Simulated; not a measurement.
**ClH3O3Sn: one molecule under many settings**

Aim: run ClH3O3Sn under a spread of inputs, and see what each costs and gives.

Method: the settings change from run to run; program: unnamed code, Gaussian basis.

## 1. The relaxed structure

The geometry comes from an earlier relaxation with PBE0-D4 in a triple-zeta def2 set; it is a stationary point, not always the lowest conformer. Sn takes a core potential in def2 sets; no spin-orbit term is included.

SMILES `[OH][Sn]([OH])([OH])[Cl]`, 8 atoms, charge 0, spin multiplicity 1.

Atoms are counted from 1 here; the program's logs count them from 0.

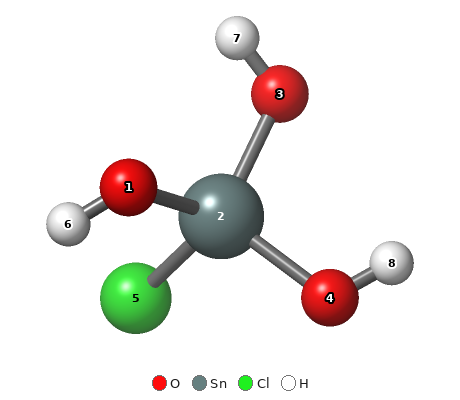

The structure; oxygen red, tin teal, chlorine green, hydrogen white; atoms are numbered from 1 in the order of the file.

Geometry (Å):

```xyz
8
ClH3O3Sn
O    -0.96903    0.89760    1.25139
Sn   -0.03507    0.06554   -0.23144
O     1.70857   -0.51675    0.38484
O    -0.91659   -1.52744   -0.88124
Cl    0.06018    1.61634   -1.93357
H    -1.43244    1.69979    0.99399
H     2.05037    0.01827    1.10688
H    -0.37378   -2.31045   -0.74665
```

## 2. MP2/ANO-RCC-VTZP

This run has atoms shaken by 0.15 Å, correlated electrons set to outside_noble_gas, the search for lower states set to full.

Input file in.yaml:

```yaml
crystal:
  periodic: [false, false, false]
  atoms:
    - {symbol: O, position_ang: [-1.081009, 0.996919, 1.265298]}
    - {symbol: Sn, position_ang: [-0.215702, 0.320944, -0.309520]}
    - {symbol: O, position_ang: [1.785090, -0.775748, 0.374852]}
    - {symbol: O, position_ang: [-0.941254, -1.555559, -0.759825]}
    - {symbol: Cl, position_ang: [0.030130, 1.761660, -2.166657]}
    - {symbol: H, position_ang: [-1.185773, 1.664410, 1.417440]}
    - {symbol: H, position_ang: [2.020597, 0.322002, 1.344268]}
    - {symbol: H, position_ang: [-0.175469, -2.330982, -0.491658]}
basis:
  gaussian: {orbitals: ANO-RCC-VTZP}
hamiltonian: {xc: {name: HF}}
correlation: {method: mp2, electrons: outside_noble_gas}
scf: {lower_state_search: full}
output: {forces: true}
```

On the command line:

```bash
$ dft run in.yaml --threads 4 --pin off --events-out ev --progress --plain --max-ram 10444MiB
```

Log, cut to the lines that bear on the results:

```text
Functional definition: HF
  name "HF"
  cite "Fock, Z. Phys. 61, 126 (1930) doi:10.1007/BF01340294"
  parent pbe
[...]
1548 factors; integrals over basis functions are off by at most 9.1e-4 eV
[...]
mean field -186698.07756012 eV, -6861.0278018324 hartree, gradient 1.7e-6 eV, S^2 0.000000; 0 other end points of the search recorded, 0 dependent functions left out; unrestricted orbitals would lower it
31 core orbitals not correlated, not the lowest: weight in the atoms' cores, before any rotation towards them, 0.645 or more for the frozen orbitals, at most 0.352 for the correlated occupied ones
reference -186698.07756012 eV, -6861.0278018324 hartree; 16, 16 occupied and 187, 187 virtual orbitals, 1548 factors
second order -29.17660377 eV of doubles, -0.00000000 eV of singles
[...]
Total energy: -186727.25416390 eV, -6862.1000222445 hartree
Relativity: scalar
Atom 0 at    -1.081009     0.996919     1.265298 Å, force     5.906086   -37.929512    -8.675576 eV/Å
Atom 1 at    -0.215702     0.320944    -0.309520 Å, force     2.721943    -4.103066    -0.211102 eV/Å
Atom 2 at     1.785090    -0.775748     0.374852 Å, force    -1.741608     6.464920     2.961401 eV/Å
Atom 3 at    -0.941254    -1.555559    -0.759825 Å, force     2.878841    -1.443330     1.080407 eV/Å
Atom 4 at     0.030130     1.761660    -2.166657 Å, force    -0.244217    -0.428298     0.806645 eV/Å
Atom 5 at    -1.185773     1.664410     1.417440 Å, force    -6.028525    38.232145     8.594752 eV/Å
Atom 6 at     2.020597     0.322002     1.344268 Å, force    -0.577687    -4.462158    -3.595042 eV/Å
Atom 7 at    -0.175469    -2.330982    -0.491658 Å, force    -2.914833     3.669299    -0.961485 eV/Å
Dipole moment:    -0.058283     0.640063     0.262289 e Å
```

Run time: 20 s. Hardware: 4 threads of INTEL XEON PLATINUM 8581C at 2.10GHz, shared host; peak memory 1.1 GiB.

Largest force 39.647 eV/Å, dipole 3.33 D.

## 3. B2GP-PLYP/def2-TZVP

Options: charge +1, multiplicity 2, high accuracy.

Input file in.yaml:

```yaml
crystal:
  periodic: [false, false, false]
  atoms:
    - {symbol: O, position_ang: [-0.969030, 0.897603, 1.251386]}
    - {symbol: Sn, position_ang: [-0.035069, 0.065539, -0.231443]}
    - {symbol: O, position_ang: [1.708573, -0.516751, 0.384845]}
    - {symbol: O, position_ang: [-0.916592, -1.527437, -0.881243]}
    - {symbol: Cl, position_ang: [0.060177, 1.616336, -1.933567]}
    - {symbol: H, position_ang: [-1.432445, 1.699785, 0.993992]}
    - {symbol: H, position_ang: [2.050365, 0.018275, 1.106879]}
    - {symbol: H, position_ang: [-0.373778, -2.310450, -0.746648]}
basis:
  gaussian: {orbitals: def2-TZVP}
total_charge: 1
magnetization: {spin_polarized: true, initial_magnetization: 1}
hamiltonian: {xc: {name: B2GP-PLYP}}
accuracy: high
```

The command is unchanged.

Log, cut to the lines that bear on the results:

```text
Functional definition: B2GP-PLYP
  name "B2GP-PLYP"
  cite "Karton, Tarnopolsky, Lamère, Schatz & Martin, J. Phys. Chem. A 112, 12868 (2008) doi:10.1021/jp801805p"
  cite "Becke, Phys. Rev. A 38, 3098 (1988) doi:10.1103/PhysRevA.38.3098"
  cite "Lee, Yang & Parr, Phys. Rev. B 37, 785 (1988) doi:10.1103/PhysRevB.37.785"
[...]
3566 factors; integrals over basis functions are off by at most 3.1e-8 eV
[...]
mean field -24508.21949573 eV, -900.6604542003 hartree, gradient 2.6e-8 eV, S^2 0.756336; 8 other end points of the search recorded, 0 dependent functions left out
12 core orbitals not correlated: weight in the atoms' cores, before any rotation towards them, 1.000 or more for the frozen orbitals, at most 0.000 for the correlated occupied ones
reference -24508.21951599 eV, -900.6604549449 hartree; 21, 20 occupied and 165, 166 virtual orbitals, 3566 factors
second order -36.21869130 eV of doubles, -0.00000000 eV of singles
Total energy: -24521.25824486 eV, -901.1396193928 hartree
```

Run time: 62 s. Hardware: 4 threads of INTEL XEON PLATINUM 8581C at 2.10GHz, shared host; peak memory 1.6 GiB.

⟨S²⟩ 0.756.

## 4. BHLYP/x2c-TZVPPall

This run has atoms shaken by 0.08 Å.

Input file in.yaml:

```yaml
crystal:
  periodic: [false, false, false]
  atoms:
    - {symbol: O, position_ang: [-0.863102, 0.869858, 1.305124]}
    - {symbol: Sn, position_ang: [0.014831, -0.206105, -0.147880]}
    - {symbol: O, position_ang: [1.686441, -0.457011, 0.441647]}
    - {symbol: O, position_ang: [-0.990465, -1.672283, -0.757955]}
    - {symbol: Cl, position_ang: [-0.053034, 1.530146, -2.007181]}
    - {symbol: H, position_ang: [-1.267501, 1.735727, 0.880753]}
    - {symbol: H, position_ang: [1.954007, -0.057715, 1.226611]}
    - {symbol: H, position_ang: [-0.333202, -2.234050, -0.699329]}
basis:
  gaussian: {orbitals: x2c-TZVPPall}
hamiltonian: {xc: {name: BHLYP}}
output: {forces: true}
```

Same command.

Log, cut to the lines that bear on the results:

```text
Functional definition: BHLYP
  name "BHLYP"
  cite "Becke, J. Chem. Phys. 98, 1372 (1993) doi:10.1063/1.464304"
  cite "Becke, Phys. Rev. A 38, 3098 (1988) doi:10.1103/PhysRevA.38.3098"
  cite "Lee, Yang & Parr, Phys. Rev. B 37, 785 (1988) doi:10.1103/PhysRevB.37.785"
[...]
1768 factors; their error is unknown
[...]
mean field -186831.97210837 eV, -6865.9483357233 hartree, gradient 1.5e-5 eV, S^2 0.000000; 0 other end points of the search recorded, 0 dependent functions left out
[...]
reference -186831.97228131 eV, -6865.9483420791 hartree; 47, 47 occupied and 190, 190 virtual orbitals, 1768 factors
Total energy: -186831.97228131 eV, -6865.9483420791 hartree
Relativity: scalar
Atom 0 at    -0.863102     0.869858     1.305124 Å, force    -0.908587     2.242252    -2.509133 eV/Å
Atom 1 at     0.014831    -0.206105    -0.147880 Å, force    -4.728976     5.836819    -1.290535 eV/Å
Atom 2 at     1.686441    -0.457011     0.441647 Å, force     3.666028    -1.915812    -0.195627 eV/Å
Atom 3 at    -0.990465    -1.672283    -0.757955 Å, force    -4.282592     3.344392    -0.386168 eV/Å
Atom 4 at    -0.053034     1.530146    -2.007181 Å, force     0.147374    -1.512889     1.441002 eV/Å
Atom 5 at    -1.267501     1.735727     0.880753 Å, force     1.451765    -3.167380     1.549382 eV/Å
Atom 6 at     1.954007    -0.057715     1.226611 Å, force     0.541825     0.823907     1.510269 eV/Å
Atom 7 at    -0.333202    -2.234050    -0.699329 Å, force     4.113163    -5.651288    -0.119190 eV/Å
Dipole moment:     0.323168    -0.360619     0.385592 e Å
```

It took 4.1 s on 4 threads of INTEL XEON PLATINUM 8581C at 2.10GHz, shared host; peak memory 0.89 GiB.

Largest force 7.622 eV/Å, dipole 2.97 D.

## 5. RPBE/STO-3G

Set apart from the defaults: a grid of angular degree 47, D3(BJ) dispersion.

Input file in.yaml:

```yaml
crystal:
  periodic: [false, false, false]
  atoms:
    - {symbol: O, position_ang: [-0.969030, 0.897603, 1.251386]}
    - {symbol: Sn, position_ang: [-0.035069, 0.065539, -0.231443]}
    - {symbol: O, position_ang: [1.708573, -0.516751, 0.384845]}
    - {symbol: O, position_ang: [-0.916592, -1.527437, -0.881243]}
    - {symbol: Cl, position_ang: [0.060177, 1.616336, -1.933567]}
    - {symbol: H, position_ang: [-1.432445, 1.699785, 0.993992]}
    - {symbol: H, position_ang: [2.050365, 0.018275, 1.106879]}
    - {symbol: H, position_ang: [-0.373778, -2.310450, -0.746648]}
basis:
  gaussian: {orbitals: STO-3G, final_grid: {core_spheres: 20, valence_spheres: 16, degree: 47}}
hamiltonian: {xc: {name: RPBE}, dispersion: d3bj}
output: {forces: true}
```

Same command.

Log, cut to the lines that bear on the results:

```text
Functional definition: RPBE
  name "RPBE"
  cite "Hammer, Hansen & Nørskov, Phys. Rev. B 59, 7413 (1999) doi:10.1103/PhysRevB.59.7413"
  cite "Perdew, Burke & Ernzerhof, Phys. Rev. Lett. 77, 3865 (1996) doi:10.1103/PhysRevLett.77.3865"
[...]
723 factors; integrals over basis functions are off by at most 4.1e-5 eV
[...]
mean field -180809.14924856 eV, -6644.6136780414 hartree, gradient 1.4e-5 eV, S^2 0.000000; 0 other end points of the search recorded, 0 dependent functions left out
[...]
reference -180809.14927051 eV, -6644.6136788482 hartree; 47, 47 occupied and 7, 7 virtual orbitals, 723 factors
Total energy: -180810.38250548 eV, -6644.6589993973 hartree
Atom 0 at    -0.969030     0.897603     1.251386 Å, force     1.629319    -3.219521     1.659776 eV/Å
Atom 1 at    -0.035069     0.065539    -0.231443 Å, force     0.273627    -0.135949     0.828538 eV/Å
Atom 2 at     1.708573    -0.516751     0.384845 Å, force    -0.801150    -2.781004    -2.968002 eV/Å
Atom 3 at    -0.916592    -1.527437    -0.881243 Å, force    -2.858171     2.781356    -0.899699 eV/Å
Atom 4 at     0.060177     1.616336    -1.933567 Å, force    -0.014691     0.550127    -0.694391 eV/Å
Atom 5 at    -1.432445     1.699785     0.993992 Å, force    -1.735278     3.173940    -1.421538 eV/Å
Atom 6 at     2.050365     0.018275     1.106879 Å, force     0.961383     2.465255     2.825454 eV/Å
Atom 7 at    -0.373778    -2.310450    -0.746648 Å, force     2.544961    -2.834205     0.669862 eV/Å
Dipole moment:     0.065206    -0.202733     0.511683 e Å
```

Wall time 0.8 s (4 threads of INTEL XEON PLATINUM 8581C at 2.10GHz, shared host).

Largest force 4.145 eV/Å, dipole 2.66 D.

## 6. LC-wPBE/def2-TZVPP

This run has the search for lower states set to off.

Changes to in.yaml since step 5:

```diff
@@ -12,4 +12,4 @@
 basis:
-  gaussian: {orbitals: STO-3G, final_grid: {core_spheres: 20, valence_spheres: 16, degree: 47}}
-hamiltonian: {xc: {name: RPBE}, dispersion: d3bj}
-output: {forces: true}
+  gaussian: {orbitals: def2-TZVPP}
+hamiltonian: {xc: {name: LC-wPBE}}
+scf: {lower_state_search: off}
```

The command is unchanged.

Log, cut to the lines that bear on the results:

```text
Functional definition: LC-wPBE
  name "LC-wPBE"
  cite "Vydrov & Scuseria, J. Chem. Phys. 125, 234109 (2006) doi:10.1063/1.2409292"
  cite "Heyd & Scuseria, J. Chem. Phys. 120, 7274 (2004) doi:10.1063/1.1668634"
  cite "Ernzerhof & Perdew, J. Chem. Phys. 109, 3313 (1998) doi:10.1063/1.476928"
  cite "Perdew, Burke & Ernzerhof, Phys. Rev. Lett. 77, 3865 (1996) doi:10.1103/PhysRevLett.77.3865"
  parent pbe
[...]
1312 factors; their error is unknown
372 factors; integrals over basis functions are off by at most 2.5e-5 eV
[...]
mean field -24544.31047041 eV, -901.9867730566 hartree, gradient 1.6e-6 eV, S^2 0.000000; 0 other end points of the search recorded, 0 dependent functions left out
reference -24544.31047042 eV, -901.9867730569 hartree; 33, 33 occupied and 194, 194 virtual orbitals, 1312 factors
Total energy: -24544.31047042 eV, -901.9867730569 hartree
Checks for a lower state left out: stability, starts, cluster_reference, orbital_swaps, neighbouring_geometries, increment
```

Wall time 1.1 s (4 threads of INTEL XEON PLATINUM 8581C at 2.10GHz, shared host); peak memory 0.38 GiB.

(Continued in part 2 of 2.)

Hardware for the timed runs behind this: 4 threads of Arm Neoverse V2. The machines were shared with other jobs. The program was a development build.
